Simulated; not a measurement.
# GeBr2Cl2: one molecule under many settings, part 2 of 2

Gaussian basis; the settings change from run to run. The steps go on from the part before.

### Step 7. wPBEh/def2-mTZVPP

Set apart from the defaults: the search for lower states set to off.

File in.yaml:

```yaml
crystal:
  periodic: [false, false, false]
  atoms:
    - {symbol: Cl, position_ang: [-0.626052, -0.239910, 2.028016]}
    - {symbol: Ge, position_ang: [0.010218, -0.014540, 0.016536]}
    - {symbol: Cl, position_ang: [1.691432, -1.267771, -0.306860]}
    - {symbol: Br, position_ang: [-1.672426, -0.627965, -1.383518]}
    - {symbol: Br, position_ang: [0.596828, 2.150187, -0.354164]}
basis:
  gaussian: {orbitals: def2-mTZVPP}
hamiltonian: {xc: {name: wPBEh}}
scf: {lower_state_search: off}
```

Launch:

```
dft run in.yaml --threads 4 --pin off --events-out ev --progress --plain --max-ram 11315MiB
```

What it wrote:

```text
Functional definition: wPBEh
  name "wPBEh"
  cite "Heyd, Scuseria & Ernzerhof, J. Chem. Phys. 118, 8207 (2003) doi:10.1063/1.1564060"
  cite "Krukau, Vydrov, Izmaylov & Scuseria, J. Chem. Phys. 125, 224106 (2006) doi:10.1063/1.2404663"
  cite "Heyd & Scuseria, J. Chem. Phys. 120, 7274 (2004) doi:10.1063/1.1668634"
  cite "Ernzerhof & Perdew, J. Chem. Phys. 109, 3313 (1998) doi:10.1063/1.476928"
  cite "Perdew, Burke & Ernzerhof, Phys. Rev. Lett. 77, 3865 (1996) doi:10.1103/PhysRevLett.77.3865"
  parent pbe
  parameter a = 0.25
  parameter omega = 0.11/bohr
  exchange = wpbe_x - a*pbe_x_sr(omega) + a*exact_x_sr(omega)
  correlation = pbe_c
these checks for a lower state are left out or cut short: stability, starts, cluster_reference, orbital_swaps, neighbouring_geometries, increment
1458 factors; integrals over basis functions are off by at most 4.9e-4 eV
73 factors; integrals over basis functions are off by at most 4.6e-7 eV
mean field evaluation 1: about -221628.6627 eV, gradient 2.7e1 eV
mean field evaluation 2: about -221627.4689 eV, gradient 3.9e1 eV
mean field evaluation 4: about -221629.7435 eV, gradient 1.3e0 eV
mean field evaluation 8: about -221629.7637 eV, gradient 1.5e-2 eV
mean field evaluation 16: about -221629.7637 eV, gradient 2.6e-6 eV
mean field -221629.76366912 eV, -8144.7435887906 hartree, gradient 2.6e-6 eV, S^2 0.000000; 0 other end points of the search recorded, 0 dependent functions left out
reference -221629.76370777 eV, -8144.7435902109 hartree; 68, 68 occupied and 94, 94 virtual orbitals, 1458 factors
Total energy: -221629.76370777 eV, -8144.7435902109 hartree
Checks for a lower state left out: stability, starts, cluster_reference, orbital_swaps, neighbouring_geometries, increment
```

Run time: 2.6 s. Hardware: 4 threads of Arm Neoverse V2, shared host; peak memory 0.41 GiB.

### Step 8. B3LYP/6-31G*

Set apart from the defaults: D3(BJ) dispersion.

Changes to in.yaml since step 7:

```diff
@@ -9,4 +9,4 @@
 basis:
-  gaussian: {orbitals: def2-mTZVPP}
-hamiltonian: {xc: {name: wPBEh}}
-scf: {lower_state_search: off}
+  gaussian: {orbitals: "6-31G*"}
+hamiltonian: {xc: {name: B3LYP}, dispersion: d3bj}
+output: {forces: true}
```

Launched as before.

What it wrote:

```text
Functional definition: B3LYP
  name "B3LYP"
  cite "Stephens, Devlin, Chabalowski & Frisch, J. Phys. Chem. 98, 11623 (1994) doi:10.1021/j100096a001"
  cite "Becke, Phys. Rev. A 38, 3098 (1988) doi:10.1103/PhysRevA.38.3098"
  cite "Lee, Yang & Parr, Phys. Rev. B 37, 785 (1988) doi:10.1103/PhysRevB.37.785"
  cite "Vosko, Wilk & Nusair, Can. J. Phys. 58, 1200 (1980) doi:10.1139/p80-159"
  parameter a0 = 0.2
  parameter ax = 0.72
  parameter ac = 0.81
  exchange = (1 - a0 - ax)*slater_x + ax*b88_x + a0*exact_x
  correlation = (1 - ac)*vwn_rpa_c + ac*lyp_c
1300 factors; integrals over basis functions are off by at most 5.8e-4 eV
mean field evaluation 1: about -221638.1063 eV, gradient 2.4e1 eV
mean field evaluation 2: about -221637.0003 eV, gradient 3.6e1 eV
mean field evaluation 4: about -221639.2436 eV, gradient 8.0e-1 eV
mean field evaluation 8: about -221639.2595 eV, gradient 2.0e-2 eV
mean field -221639.25954714 eV, -8145.0925558714 hartree, gradient 1.1e-5 eV, S^2 0.000000; 0 other end points of the search recorded, 0 dependent functions left out
the calculation of the forces begins
reference -221639.25980494 eV, -8145.0925653456 hartree; 68, 68 occupied and 75, 75 virtual orbitals, 1300 factors
Total energy: -221639.75773934 eV, -8145.1108640972 hartree
Atom 0 at    -0.626052    -0.239910     2.028016 Å, force    -0.175159    -0.070749     0.576372 eV/Å
Atom 1 at     0.010218    -0.014540     0.016536 Å, force    -0.058448     0.082511    -0.094165 eV/Å
Atom 2 at     1.691432    -1.267771    -0.306860 Å, force     0.480034    -0.361361    -0.083682 eV/Å
Atom 3 at    -1.672426    -0.627965    -1.383518 Å, force    -0.385076    -0.146157    -0.317882 eV/Å
Atom 4 at     0.596828     2.150187    -0.354164 Å, force     0.138650     0.495757    -0.080643 eV/Å
Dipole moment:    -0.040399     0.057095    -0.065247 e Å
```

Wall time 4 s (4 threads of Arm Neoverse V2, shared host); peak memory 0.44 GiB.

Largest force 0.607 eV/Å, dipole 0.46 D.

### Step 9. MP2/def2-SVPD

Set apart from the defaults: relativity set to scalar, high accuracy.

Changes to in.yaml since step 8:

```diff
@@ -9,4 +9,6 @@
 basis:
-  gaussian: {orbitals: "6-31G*"}
-hamiltonian: {xc: {name: B3LYP}, dispersion: d3bj}
+  gaussian: {orbitals: def2-SVPD}
+hamiltonian: {xc: {name: HF}, pseudopotentials: {relativity: scalar}}
+correlation: {method: mp2}
+accuracy: high
 output: {forces: true}
```

Launched as before.

What it wrote:

```text
Functional definition: HF
  name "HF"
  cite "Fock, Z. Phys. 61, 126 (1930) doi:10.1007/BF01340294"
  parent pbe
  exchange = exact_x
  correlation = 0
3149 factors; integrals over basis functions are off by at most 4.1e-9 eV
mean field evaluation 1: about -223327.0286 eV, gradient 2.6e1 eV
mean field evaluation 2: about -223327.3129 eV, gradient 2.7e1 eV
mean field evaluation 4: about -223329.5236 eV, gradient 2.1e0 eV
mean field evaluation 8: about -223329.5650 eV, gradient 2.0e-1 eV
mean field evaluation 16: about -223329.5652 eV, gradient 3.6e-7 eV
mean field -223329.56519335 eV, -8207.2101426392 hartree, gradient 2.8e-8 eV, S^2 0.000000; 0 other end points of the search recorded, 0 dependent functions left out
37 core orbitals not correlated: weight in the atoms' cores, before any rotation towards them, 1.000 or more for the frozen orbitals, at most 0.000 for the correlated occupied ones
reference -223329.56519335 eV, -8207.2101426392 hartree; 31, 31 occupied and 106, 106 virtual orbitals, 3149 factors
second order -26.79850855 eV of doubles, -0.00000000 eV of singles
the calculation of the forces begins
Total energy: -223356.36370189 eV, -8208.1949696637 hartree
Relativity: scalar
Atom 0 at    -0.626052    -0.239910     2.028016 Å, force    -0.094801    -0.029729     0.288430 eV/Å
Atom 1 at     0.010218    -0.014540     0.016536 Å, force    -0.166392     0.235338    -0.268581 eV/Å
Atom 2 at     1.691432    -1.267771    -0.306860 Å, force     0.241852    -0.179060    -0.050695 eV/Å
Atom 3 at    -1.672426    -0.627965    -1.383518 Å, force     0.031915     0.013587     0.025679 eV/Å
Atom 4 at     0.596828     2.150187    -0.354164 Å, force    -0.012574    -0.040136     0.005167 eV/Å
Dipole moment:    -0.038164     0.053934    -0.061637 e Å
```

Wall time 30 s (4 threads of Arm Neoverse V2, shared host); peak memory 1.2 GiB.

Largest force 0.394 eV/Å, dipole 0.43 D.

### Step 10. wPBEh/aug-cc-pVTZ

Changes to in.yaml since step 9:

```diff
@@ -9,6 +9,4 @@
 basis:
-  gaussian: {orbitals: def2-SVPD}
-hamiltonian: {xc: {name: HF}, pseudopotentials: {relativity: scalar}}
-correlation: {method: mp2}
-accuracy: high
+  gaussian: {orbitals: aug-cc-pVTZ}
+hamiltonian: {xc: {name: wPBEh}}
 output: {forces: true}
```

Launched as before.

What it wrote:

```text
Functional definition: wPBEh
  name "wPBEh"
  cite "Heyd, Scuseria & Ernzerhof, J. Chem. Phys. 118, 8207 (2003) doi:10.1063/1.1564060"
  cite "Krukau, Vydrov, Izmaylov & Scuseria, J. Chem. Phys. 125, 224106 (2006) doi:10.1063/1.2404663"
  cite "Heyd & Scuseria, J. Chem. Phys. 120, 7274 (2004) doi:10.1063/1.1668634"
  cite "Ernzerhof & Perdew, J. Chem. Phys. 109, 3313 (1998) doi:10.1063/1.476928"
  cite "Perdew, Burke & Ernzerhof, Phys. Rev. Lett. 77, 3865 (1996) doi:10.1103/PhysRevLett.77.3865"
  parent pbe
  parameter a = 0.25
  parameter omega = 0.11/bohr
  exchange = wpbe_x - a*pbe_x_sr(omega) + a*exact_x_sr(omega)
  correlation = pbe_c
2217 factors; their error is unknown
78 factors; integrals over basis functions are off by at most 2.4e-5 eV
mean field evaluation 1: about -221632.6809 eV, gradient 2.3e1 eV
mean field evaluation 2: about -221632.5460 eV, gradient 2.5e1 eV
mean field evaluation 4: about -221633.5290 eV, gradient 1.4e0 eV
mean field evaluation 8: about -221633.5413 eV, gradient 4.8e-3 eV
mean field evaluation 16: about -221634.2202 eV, gradient 9.7e-6 eV
mean field -221634.22018944 eV, -8144.9073628920 hartree, gradient 9.8e-6 eV, S^2 0.000000; 0 other end points of the search recorded, 0 dependent functions left out
the calculation of the forces begins
reference -221634.22024982 eV, -8144.9073651108 hartree; 68, 68 occupied and 209, 209 virtual orbitals, 2217 factors
Total energy: -221634.22024982 eV, -8144.9073651108 hartree
Atom 0 at    -0.626052    -0.239910     2.028016 Å, force    -0.037665    -0.018365     0.131795 eV/Å
Atom 1 at     0.010218    -0.014540     0.016536 Å, force    -0.021713     0.030625    -0.034867 eV/Å
Atom 2 at     1.691432    -1.267771    -0.306860 Å, force     0.109177    -0.083509    -0.016098 eV/Å
Atom 3 at    -1.672426    -0.627965    -1.383518 Å, force    -0.081504    -0.034024    -0.065935 eV/Å
Atom 4 at     0.596828     2.150187    -0.354164 Å, force     0.031705     0.105274    -0.014894 eV/Å
Dipole moment:    -0.035520     0.050197    -0.057368 e Å
```

It took 20 s on 4 threads of Arm Neoverse V2, shared host; peak memory 1.7 GiB.

Largest force 0.138 eV/Å, dipole 0.40 D.

### Step 11. The runs in one table

```
             level  charge  multiplicity  geometry  functions  energy (eV)   time
   revPBE0/cc-pVQZ       0             1   relaxed        322  -221649.419  8.5 s
    r2SCAN0/STO-3G       0             1    shaken         72  -219217.098    2 s
     BLYP/def2-SVP       0             3   relaxed        132  -221627.657   40 s
PBE0-DH/cc-pVTZ-DK      -1             2   relaxed        197  -224039.699   16 s
 B2PLYP/def2-mTZVP      -1             2    shaken        152  -221622.486   25 s
 wPBEh/def2-mTZVPP       0             1   relaxed        162  -221629.764  2.6 s
      B3LYP/6-31G*       0             1   relaxed        143  -221639.758    4 s
     MP2/def2-SVPD       0             1   relaxed        174  -223356.364   30 s
 wPBEh/aug-cc-pVTZ       0             1   relaxed        277  -221634.220   20 s
```

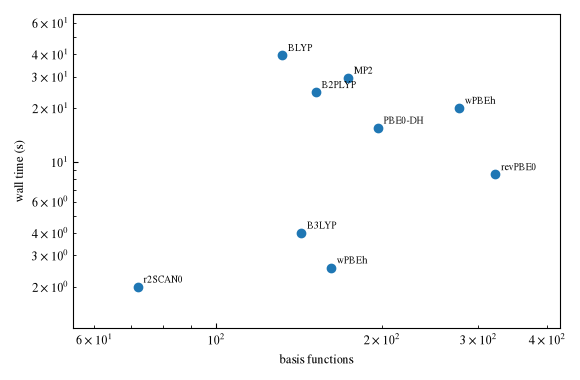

Wall time against the number of basis functions (shared host).

### Step 12. Outcome

What follows sums up all 2 parts.

| quantity | value |
| --- | --- |
| runs | 9 |
| quickest | r2SCAN0/STO-3G, 2 s |
| slowest | BLYP/def2-SVP, 40 s |
| spread of total energies, same state and geometry | 1726.6 eV |
| dipole, same state and geometry | 0.40 to 0.46 D |

BLYP/def2-SVP took 20 times as long as r2SCAN0/STO-3G. The jobs differ in tasks and options as well as level. The totals spread over 1727 eV; they can't be compared across methods or bases. Some of these runs are scalar-relativistic and others not, which shifts the totals of all-electron atoms past neon by several eV an atom and more; core potentials, where a basis has them, take the core out of the total altogether. At the PBE0-D4/def2-TZVP geometry and in the same state, the sound runs without point charges leave forces up to 0.61 eV/Å (B3LYP/6-31G*). At that geometry and state the dipole changes by 14 % between the lowest and highest value.
